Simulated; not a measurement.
**GeF (quartet): a spread of methods, bases and active spaces**

Aim: run GeF (quartet) at one geometry under a spread of methods, basis sets, frozen cores, active spaces and options, and see what each costs and gives.

Method: the settings change from run to run; program: unnamed code, Gaussian basis.

### Step 1. What is computed

The geometry is a PBE0/def2-TZVPD stationary point (not a proven minimum) of the parent state, kept for this charge and spin. No spin-orbit coupling is included. The filled d shell of Ge may be among the frozen orbitals whatever the setting's name suggests; the logs give the count.

2 atoms, charge 0, spin multiplicity 4.

Atoms are counted from 1 here; the program's logs count them from 0.

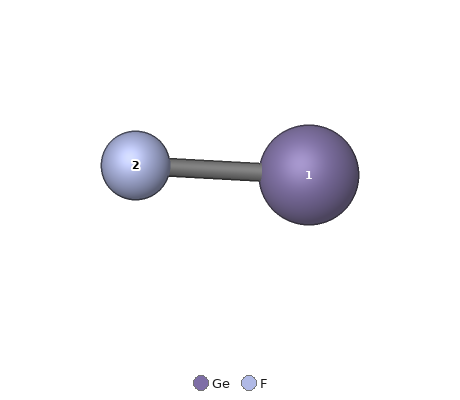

The geometry (germanium purple, fluorine light blue); atoms are numbered from 1 in the order of the file.

### Step 2. BCCD(T) on ROHF/aug-cc-pVDZ

Contents of in.yaml:

```yaml
crystal:
  periodic: [false, false, false]
  atoms:
    - {symbol: Ge, position_ang: [0.000000, 0.000000, 0.000000]}
    - {symbol: F, position_ang: [0.000000, 0.000000, 1.862700]}
basis:
  gaussian: {orbitals: aug-cc-pVDZ}
magnetization: {spin_polarized: false, initial_magnetization: 3}
correlation: {method: bccd_t, electrons: outside_noble_gas}
scf: {lower_state_search: off}
```

Run with:

```bash
> dft run in.yaml --threads 1 --pin off --events-out ev --progress --plain --max-ram 2393MiB
```

Output, cut to the lines that bear on the results:

```text
Functional definition: HF
  name "HF"
  cite "Fock, Z. Phys. 61, 126 (1930) doi:10.1007/BF01340294"
  parent pbe
[...]
619 factors; integrals over basis functions are off by at most 7.0e-4 eV
[...]
mean field -59175.99735742 eV, -2174.6777919534 hartree, gradient 2.9e-6 eV, S^2 3.750000; 0 other end points of the search recorded, 0 dependent functions left out
15 core orbitals not correlated: weight in the atoms' cores, before any rotation towards them, 0.984 or more for the frozen orbitals, at most 0.016 for the correlated occupied ones
reference -59175.99735742 eV, -2174.6777919534 hartree; 7, 4 occupied and 37, 40 virtual orbitals, 619 factors
second order -6.82522276 eV of doubles, -0.02193341 eV of singles
cycle   1  -6.68226324 eV  change    1.7e-1 eV  update   9.4e-2
[...]
cycle  14  -6.97676744 eV  change    1.8e-6 eV  update   2.9e-6
perturbative correction -0.24095030 eV, -0.0088547603 hartree
Total energy: -59183.21507516 eV, -2174.9430381883 hartree
Checks for a lower state left out: stability, starts, cluster_reference, orbital_swaps, neighbouring_geometries, increment
```

Run time: 1.8 s. Hardware: 1 thread of Intel Xeon Platinum 8488C, shared host.

From the report: correlation -7.2177 eV; largest double amplitude 0.04.

### Step 3. BCCD(T) on UHF/6-31G

Contents of in.yaml:

```yaml
crystal:
  periodic: [false, false, false]
  atoms:
    - {symbol: Ge, position_ang: [0.000000, 0.000000, 0.000000]}
    - {symbol: F, position_ang: [0.000000, 0.000000, 1.862700]}
basis:
  gaussian: {orbitals: 6-31G}
magnetization: {spin_polarized: true, initial_magnetization: 3}
correlation: {method: bccd_t, electrons: outside_noble_gas, diis_vectors: 2}
output: {forces: true}
```

Launched as before.

Output, cut to the lines that bear on the results:

```text
Functional definition: HF
  name "HF"
  cite "Fock, Z. Phys. 61, 126 (1930) doi:10.1007/BF01340294"
  parent pbe
[...]
334 factors; integrals over basis functions are off by at most 6.0e-4 eV
[...]
mean field -59166.78737547 eV, -2174.3393313597 hartree, gradient 3.2e-6 eV, S^2 3.766448; 10 other end points of the search recorded, 0 dependent functions left out
determinant -59166.78737547 eV, -2174.3393313597 hartree, with singles and doubles -59170.81118919 eV, -2174.4872037864 hartree
determinant -59165.41017823 eV, -2174.2887202945 hartree, with singles and doubles -59168.42514402 eV, -2174.3995182437 hartree
determinant -59163.77746315 eV, -2174.2287191221 hartree, with singles and doubles -59167.70450547 eV, -2174.3730352655 hartree
determinant -59163.18869198 eV, -2174.2070821808 hartree, with singles and doubles -59166.36423944 eV, -2174.3237813973 hartree
determinant -59163.06160388 eV, -2174.2024117791 hartree, with singles and doubles -59166.24658931 eV, -2174.3194578349 hartree
15 core orbitals not correlated: weight in the atoms' cores, before any rotation towards them, 0.948 or more for the frozen orbitals, at most 0.050 for the correlated occupied ones
reference -59166.78737547 eV, -2174.3393313597 hartree; 7, 4 occupied and 16, 19 virtual orbitals, 334 factors
second order -3.90985066 eV of doubles, -0.00000000 eV of singles
cycle   1  -4.00345137 eV  change   -3.7e-2 eV  update   1.3e-2
[...]
cycle  15  -4.00755100 eV  change   -6.5e-7 eV  update   8.4e-7
perturbative correction -0.08772673 eV, -0.0032238980 hartree
[...]
Total energy: -59170.88265321 eV, -2174.4898300406 hartree
Atom 0 at     0.000000     0.000000     0.000000 Å, force     0.000000     0.000000     0.733286 eV/Å
Atom 1 at     0.000000     0.000000     1.862700 Å, force    -0.000000     0.000000    -0.733286 eV/Å
Dipole moment:    -0.000000    -0.000000    -0.629303 e Å
```

Run time: 3.2 s. Hardware: 1 thread of Intel Xeon Platinum 8488C, shared host.

From the report: ⟨S²⟩ of the determinant 3.766 (pure quartet: 3.75); correlation -4.0953 eV; largest double amplitude 0.06.

### Step 4. CCSD on ROHF/cc-pVTZ

Contents of in.yaml:

```yaml
crystal:
  periodic: [false, false, false]
  atoms:
    - {symbol: Ge, position_ang: [0.000000, 0.000000, 0.000000]}
    - {symbol: F, position_ang: [0.000000, 0.000000, 1.862700]}
basis:
  gaussian: {orbitals: cc-pVTZ}
magnetization: {spin_polarized: false, initial_magnetization: 3}
correlation: {method: ccsd, electrons: outside_noble_gas}
scf: {lower_state_search: off}
output: {forces: true}
```

The command is unchanged.

Output, cut to the lines that bear on the results:

```text
Functional definition: HF
  name "HF"
  cite "Fock, Z. Phys. 61, 126 (1930) doi:10.1007/BF01340294"
  parent pbe
[...]
474 factors; integrals over basis functions are off by at most 1.5e-3 eV
[...]
mean field -59178.51181412 eV, -2174.7701965328 hartree, gradient 2.7e-6 eV, S^2 3.750000; 0 other end points of the search recorded, 0 dependent functions left out
15 core orbitals not correlated: weight in the atoms' cores, before any rotation towards them, 0.981 or more for the frozen orbitals, at most 0.019 for the correlated occupied ones
reference -59178.51181412 eV, -2174.7701965328 hartree; 7, 4 occupied and 51, 54 virtual orbitals, 474 factors
second order -8.25821989 eV of doubles, -0.02297772 eV of singles
cycle   1  -8.07838700 eV  change    2.0e-1 eV  update   8.6e-2
[...]
cycle  14  -8.40096708 eV  change   -3.0e-6 eV  update   1.3e-6
[...]
Total energy: -59186.91278119 eV, -2175.0789263785 hartree
Atom 0 at     0.000000     0.000000     0.000000 Å, force    -0.000000    -0.000000     2.141496 eV/Å
Atom 1 at     0.000000     0.000000     1.862700 Å, force    -0.000000     0.000000    -2.141496 eV/Å
Dipole moment:    -0.000000    -0.000000    -0.467565 e Å
Checks for a lower state left out: starts, cluster_reference, orbital_swaps, neighbouring_geometries, increment
```

Wall time 6 s (1 thread of Intel Xeon Platinum 8488C, shared host); peak memory 0.26 GiB.

From the report: correlation -8.4010 eV; T1 0.030; largest double amplitude 0.06.

### Step 5. NEVPT2(3,5)/6-31G

Contents of in.yaml:

```yaml
crystal:
  periodic: [false, false, false]
  atoms:
    - {symbol: Ge, position_ang: [0.000000, 0.000000, 0.000000]}
    - {symbol: F, position_ang: [0.000000, 0.000000, 1.862700]}
basis:
  gaussian: {orbitals: 6-31G}
magnetization: {spin_polarized: false, initial_magnetization: 3}
correlation: {method: sc_nevpt2, electrons: outside_noble_gas, active_space: {window: {electrons: 3, orbitals: 5}, states: [{multiplicity: 4, weights: [1, 1]}], root: 1}}
accuracy: high
```

Same command.

Output, cut to the lines that bear on the results:

```text
Functional definition: HF
  name "HF"
  cite "Fock, Z. Phys. 61, 126 (1930) doi:10.1007/BF01340294"
  parent pbe
[...]
564 factors; integrals over basis functions are off by at most 3.7e-9 eV
[...]
mean field -59166.70717137 eV, -2174.3363839134 hartree, gradient 2.1e-8 eV, S^2 3.750000; 11 other end points of the search recorded, 0 dependent functions left out
reference -59166.70717137 eV, -2174.3363839134 hartree; 22, 19 occupied and 16, 19 virtual orbitals, 564 factors
state -59166.57887466 eV, -2174.3316690963 hartree
state -59163.31380570 eV, -2174.2116800251 hartree
state -59166.57887466 eV, -2174.3316690963 hartree; corrected -59170.71165946 eV, -2174.4835461363 hartree
state -59163.31380570 eV, -2174.2116800251 hartree; corrected -59167.33439161 eV, -2174.3594338319 hartree
WARN: 1 active orbitals are nearly empty or full. The corrections depend on them more than the energy does, and are more stable in an active space without them
Total energy: -59167.33439161 eV, -2174.3594338319 hartree
```

Run time: 15 s. Hardware: 1 thread of Intel Xeon Platinum 8488C, shared host.

From the report: 10 determinants; active occupations (of the averaged states) 1.00, 1.00, 0.50, 0.50, 0.00. The report marks this result as in doubt.

### Step 6. CCSD(T) on UHF/aug-cc-pVDZ

Contents of in.yaml:

```yaml
crystal:
  periodic: [false, false, false]
  atoms:
    - {symbol: Ge, position_ang: [0.000000, 0.000000, 0.000000]}
    - {symbol: F, position_ang: [0.000000, 0.000000, 1.862700]}
basis:
  gaussian: {orbitals: aug-cc-pVDZ}
magnetization: {spin_polarized: true, initial_magnetization: 3}
correlation: {method: ccsd_t, electrons: outside_noble_gas}
accuracy: high
output: {forces: true}
```

The command is unchanged.

Output, cut to the lines that bear on the results:

```text
Functional definition: HF
  name "HF"
  cite "Fock, Z. Phys. 61, 126 (1930) doi:10.1007/BF01340294"
  parent pbe
[...]
1051 factors; integrals over basis functions are off by at most 4.4e-9 eV
[...]
mean field -59176.08272663 eV, -2174.6809292143 hartree, gradient 1.8e-8 eV, S^2 3.761886; 12 other end points of the search recorded, 0 dependent functions left out
determinant -59176.08272663 eV, -2174.6809292143 hartree, with singles and doubles -59183.01151230 eV, -2174.9355573911 hartree
determinant -59174.26910465 eV, -2174.6142798355 hartree, with singles and doubles -59180.43323216 eV, -2174.8408073434 hartree
determinant -59173.15071394 eV, -2174.5731797352 hartree, with singles and doubles -59180.23331677 eV, -2174.8334605884 hartree
determinant -59172.16528425 eV, -2174.5369658620 hartree, with singles and doubles -59178.54928699 eV, -2174.7715736355 hartree
determinant -59172.00461275 eV, -2174.5310612933 hartree, with singles and doubles -59178.41463168 eV, -2174.7666251440 hartree
15 core orbitals not correlated: weight in the atoms' cores, before any rotation towards them, 0.978 or more for the frozen orbitals, at most 0.021 for the correlated occupied ones
reference -59176.08272663 eV, -2174.6809292143 hartree; 7, 4 occupied and 37, 40 virtual orbitals, 1051 factors
second order -6.77149649 eV of doubles, -0.00000000 eV of singles
cycle   1  -6.93284035 eV  change   -1.4e-1 eV  update   2.0e-2
[...]
cycle  24  -6.95270502 eV  change  -2.7e-10 eV  update  4.9e-10
perturbative correction -0.20029862 eV, -0.0073608386 hartree
[...]
Total energy: -59183.23573028 eV, -2174.9437972497 hartree
Atom 0 at     0.000000     0.000000     0.000000 Å, force     0.000000     0.000000     1.413548 eV/Å
Atom 1 at     0.000000     0.000000     1.862700 Å, force    -0.000000    -0.000000    -1.413548 eV/Å
Dipole moment:    -0.000000    -0.000000    -0.453274 e Å
```

Run time: 19 s. Hardware: 1 thread of Intel Xeon Platinum 8488C, shared host; peak memory 0.32 GiB.

From the report: ⟨S²⟩ of the determinant 3.762 (pure quartet: 3.75); correlation -7.1530 eV; T1 0.023; largest double amplitude 0.04.

### Step 7. CCSDT on UHF/6-31G

Contents of in.yaml:

```yaml
crystal:
  periodic: [false, false, false]
  atoms:
    - {symbol: Ge, position_ang: [0.000000, 0.000000, 0.000000]}
    - {symbol: F, position_ang: [0.000000, 0.000000, 1.862700]}
basis:
  gaussian: {orbitals: 6-31G}
magnetization: {spin_polarized: true, initial_magnetization: 3}
correlation: {method: ccsdt, electrons: outside_noble_gas}
scf: {lower_state_search: off}
output: {forces: true}
```

Same command.

Output, cut to the lines that bear on the results:

```text
Functional definition: HF
  name "HF"
  cite "Fock, Z. Phys. 61, 126 (1930) doi:10.1007/BF01340294"
  parent pbe
[...]
563 factors; integrals over basis functions are off by at most 7.2e-8 eV
[...]
mean field -59166.78761923 eV, -2174.3393403178 hartree, gradient 1.8e-6 eV, S^2 3.766448; 0 other end points of the search recorded, 0 dependent functions left out
15 core orbitals not correlated: weight in the atoms' cores, before any rotation towards them, 0.948 or more for the frozen orbitals, at most 0.050 for the correlated occupied ones
reference -59166.78761923 eV, -2174.3393403178 hartree; 7, 4 occupied and 16, 19 virtual orbitals, 563 factors
second order -3.90989510 eV of doubles, -0.00000000 eV of singles
cycle   1  -3.81613913 eV  change    9.4e-2 eV  update   7.5e-2
[...]
cycle  18  -4.10549551 eV  change   -3.1e-7 eV  update   6.7e-7
[...]
Total energy: -59170.89311474 eV, -2174.4902144949 hartree
Atom 0 at     0.000000     0.000000     0.000000 Å, force    -0.000000    -0.000000     0.705820 eV/Å
Atom 1 at     0.000000     0.000000     1.862700 Å, force     0.000000    -0.000000    -0.705820 eV/Å
Dipole moment:     0.000000     0.000000    -0.625014 e Å
Checks for a lower state left out: starts, cluster_reference, orbital_swaps, neighbouring_geometries, increment
```

Run time: 12 s. Hardware: 1 thread of Intel Xeon Platinum 8488C, shared host; peak memory 0.28 GiB.

From the report: ⟨S²⟩ of the determinant 3.766 (pure quartet: 3.75); correlation -4.1055 eV; T1 0.020; largest double amplitude 0.07.

### Step 8. CCSD(T) on ROHF/6-31G*

Contents of in.yaml:

```yaml
crystal:
  periodic: [false, false, false]
  atoms:
    - {symbol: Ge, position_ang: [0.000000, 0.000000, 0.000000]}
    - {symbol: F, position_ang: [0.000000, 0.000000, 1.862700]}
basis:
  gaussian: {orbitals: "6-31G*"}
magnetization: {spin_polarized: false, initial_magnetization: 3}
correlation: {method: ccsd_t, electrons: outside_noble_gas}
```

Same command.

Output, cut to the lines that bear on the results:

```text
Functional definition: HF
  name "HF"
  cite "Fock, Z. Phys. 61, 126 (1930) doi:10.1007/BF01340294"
  parent pbe
[...]
435 factors; integrals over basis functions are off by at most 5.4e-4 eV
[...]
mean field -59168.44424917 eV, -2174.4002203448 hartree, gradient 4.1e-6 eV, S^2 3.750000; 12 other end points of the search recorded, 0 dependent functions left out
[...]
determinant -59168.44424917 eV, -2174.4002203448 hartree, with singles and doubles -59174.47225668 eV, -2174.6217455350 hartree
determinant -59166.77402369 eV, -2174.3388406906 hartree, with singles and doubles -59172.21962662 eV, -2174.5389629073 hartree
determinant -59165.27083263 eV, -2174.2835994381 hartree, with singles and doubles -59171.54853829 eV, -2174.5143008662 hartree
determinant -59164.59709289 eV, -2174.2588399594 hartree, with singles and doubles -59170.19225732 eV, -2174.4644584597 hartree
determinant -59164.44863689 eV, -2174.2533843020 hartree, with singles and doubles -59170.06265073 eV, -2174.4596955052 hartree
15 core orbitals not correlated: weight in the atoms' cores, before any rotation towards them, 0.983 or more for the frozen orbitals, at most 0.017 for the correlated occupied ones
reference -59168.44424917 eV, -2174.4002203448 hartree; 7, 4 occupied and 28, 31 virtual orbitals, 435 factors
second order -5.81118705 eV of doubles, -0.02670211 eV of singles
cycle   1  -6.02994227 eV  change   -1.9e-3 eV  update   2.1e-3
[...]
cycle   8  -6.03202565 eV  change    6.2e-6 eV  update   5.4e-6
perturbative correction -0.14526364 eV, -0.0053383405 hartree
Total energy: -59174.62153846 eV, -2174.6272315394 hartree
```

It took 5.5 s on 1 thread of Intel Xeon Platinum 8488C, shared host.

From the report: correlation -6.1773 eV; T1 0.033; largest double amplitude 0.06.

### Step 9. CCSD on UHF/cc-pVTZ-DK

Contents of in.yaml:

```yaml
crystal:
  periodic: [false, false, false]
  atoms:
    - {symbol: Ge, position_ang: [0.000000, 0.000000, 0.000000]}
    - {symbol: F, position_ang: [0.000000, 0.000000, 1.862700]}
basis:
  gaussian: {orbitals: cc-pVTZ-DK}
magnetization: {spin_polarized: true, initial_magnetization: 3}
correlation: {method: ccsd, electrons: outside_noble_gas}
```

The command is unchanged.

Output, cut to the lines that bear on the results:

```text
Functional definition: HF
  name "HF"
  cite "Fock, Z. Phys. 61, 126 (1930) doi:10.1007/BF01340294"
  parent pbe
[...]
474 factors; integrals over basis functions are off by at most 1.5e-3 eV
[...]
mean field -59771.27535138 eV, -2196.5538547377 hartree, gradient 2.0e-6 eV, S^2 3.769462; 11 other end points of the search recorded, 0 dependent functions left out
determinant -59771.27535138 eV, -2196.5538547377 hartree, with singles and doubles -59779.62116714 eV, -2196.8605578098 hartree
determinant -59769.78447862 eV, -2196.4990661743 hartree, with singles and doubles -59777.42477840 eV, -2196.7798420125 hartree
determinant -59768.41863175 eV, -2196.4488722277 hartree, with singles and doubles -59776.88565173 eV, -2196.7600294727 hartree
determinant -59767.63686972 eV, -2196.4201430028 hartree, with singles and doubles -59775.46339241 eV, -2196.7077624067 hartree
determinant -59767.47789763 eV, -2196.4143008864 hartree, with singles and doubles -59775.33063567 eV, -2196.7028836867 hartree
15 core orbitals not correlated: weight in the atoms' cores, before any rotation towards them, 0.937 or more for the frozen orbitals, at most 0.062 for the correlated occupied ones
reference -59771.27535138 eV, -2196.5538547377 hartree; 7, 4 occupied and 51, 54 virtual orbitals, 474 factors
second order -8.21346519 eV of doubles, -0.00000000 eV of singles
cycle   1  -8.35071420 eV  change   -9.6e-1 eV  update   1.8e-2
[...]
cycle  10  -8.37595763 eV  change    6.8e-6 eV  update   7.6e-6
Total energy: -59779.65130902 eV, -2196.8616655033 hartree
Relativity: scalar
```

Wall time 11 s (1 thread of Intel Xeon Platinum 8488C, shared host).

From the report: ⟨S²⟩ of the determinant 3.769 (pure quartet: 3.75); correlation -8.3760 eV; T1 0.022; largest double amplitude 0.06.

### Step 10. CCSDT(Q) on UHF/cc-pVDZ

Contents of in.yaml:

```yaml
crystal:
  periodic: [false, false, false]
  atoms:
    - {symbol: Ge, position_ang: [0.000000, 0.000000, 0.000000]}
    - {symbol: F, position_ang: [0.000000, 0.000000, 1.862700]}
basis:
  gaussian: {orbitals: cc-pVDZ}
magnetization: {spin_polarized: true, initial_magnetization: 3}
correlation: {method: ccsdt_q, electrons: outside_noble_gas}
output: {forces: true}
```

Launched as before.

Output, cut to the lines that bear on the results:

```text
Functional definition: HF
  name "HF"
  cite "Fock, Z. Phys. 61, 126 (1930) doi:10.1007/BF01340294"
  parent pbe
[...]
744 factors; integrals over basis functions are off by at most 1.6e-7 eV
[...]
mean field -59175.63681702 eV, -2174.6645423384 hartree, gradient 7.7e-6 eV, S^2 3.767148; 12 other end points of the search recorded, 0 dependent functions left out
determinant -59175.63681702 eV, -2174.6645423384 hartree, with singles and doubles -59182.02391574 eV, -2174.8992638867 hartree
determinant -59174.05917837 eV, -2174.6065651872 hartree, with singles and doubles -59179.80011870 eV, -2174.8175408531 hartree
determinant -59172.60380052 eV, -2174.5530810379 hartree, with singles and doubles -59179.06577566 eV, -2174.7905542438 hartree
determinant -59171.80796241 eV, -2174.5238345267 hartree, with singles and doubles -59177.71374222 eV, -2174.7408679314 hartree
determinant -59171.65512715 eV, -2174.5182179344 hartree, with singles and doubles -59177.58666721 eV, -2174.7361980109 hartree
15 core orbitals not correlated: weight in the atoms' cores, before any rotation towards them, 0.976 or more for the frozen orbitals, at most 0.023 for the correlated occupied ones
reference -59175.63681702 eV, -2174.6645423384 hartree; 7, 4 occupied and 19, 22 virtual orbitals, 744 factors
second order -6.13490449 eV of doubles, -0.00000000 eV of singles
cycle   1  -6.12214114 eV  change    1.3e-2 eV  update   8.5e-2
[...]
cycle  20  -6.54222545 eV  change   -4.8e-7 eV  update   7.1e-7
perturbative correction -0.01916153 eV, -0.0007041733 hartree
[...]
Total energy: -59182.19820400 eV, -2174.9056688624 hartree
Atom 0 at     0.000000     0.000000     0.000000 Å, force    -0.000000     0.000000     1.144080 eV/Å
Atom 1 at     0.000000     0.000000     1.862700 Å, force     0.000000     0.000000    -1.144080 eV/Å
Dipole moment:     0.000000     0.000000    -0.439021 e Å
```

It took 45 s on 1 thread of Intel Xeon Platinum 8488C, shared host; peak memory 0.62 GiB.

From the report: ⟨S²⟩ of the determinant 3.767 (pure quartet: 3.75); correlation -6.5614 eV; T1 0.024; largest double amplitude 0.07.

### Step 11. The runs in one table

 † marks a result that the program doubts.

```csv
level,correlated,functions,energy (eV),time
BCCD(T) on ROHF/aug-cc-pVDZ,outside noble gas,59,-59183.2151,1.8 s
BCCD(T) on UHF/6-31G,outside noble gas,38,-59170.8827,3.2 s
CCSD on ROHF/cc-pVTZ,outside noble gas,73,-59186.9128,6 s
"NEVPT2(3,5)/6-31G (excited root 1 of an average) †",outside noble gas,38,-59167.3344,15 s
CCSD(T) on UHF/aug-cc-pVDZ,outside noble gas,59,-59183.2357,19 s
CCSDT on UHF/6-31G,outside noble gas,38,-59170.8931,12 s
CCSD(T) on ROHF/6-31G*,outside noble gas,50,-59174.6215,5.5 s
CCSD on UHF/cc-pVTZ-DK,outside noble gas,73,-59779.6513,11 s
CCSDT(Q) on UHF/cc-pVDZ,outside noble gas,41,-59182.1982,45 s
```

### Step 12. Results

| quantity | value |
| --- | --- |
| runs | 9 |
| quickest | BCCD(T) on ROHF/aug-cc-pVDZ, 1.8 s |
| slowest | CCSDT(Q) on UHF/cc-pVDZ, 45 s |

**Reading.** Total energies in different bases, with other cores or another treatment of relativity can't be set against each other. CCSDT(Q) on UHF/cc-pVDZ took 25 times as long as BCCD(T) on ROHF/aug-cc-pVDZ; the jobs differ in more than the method.
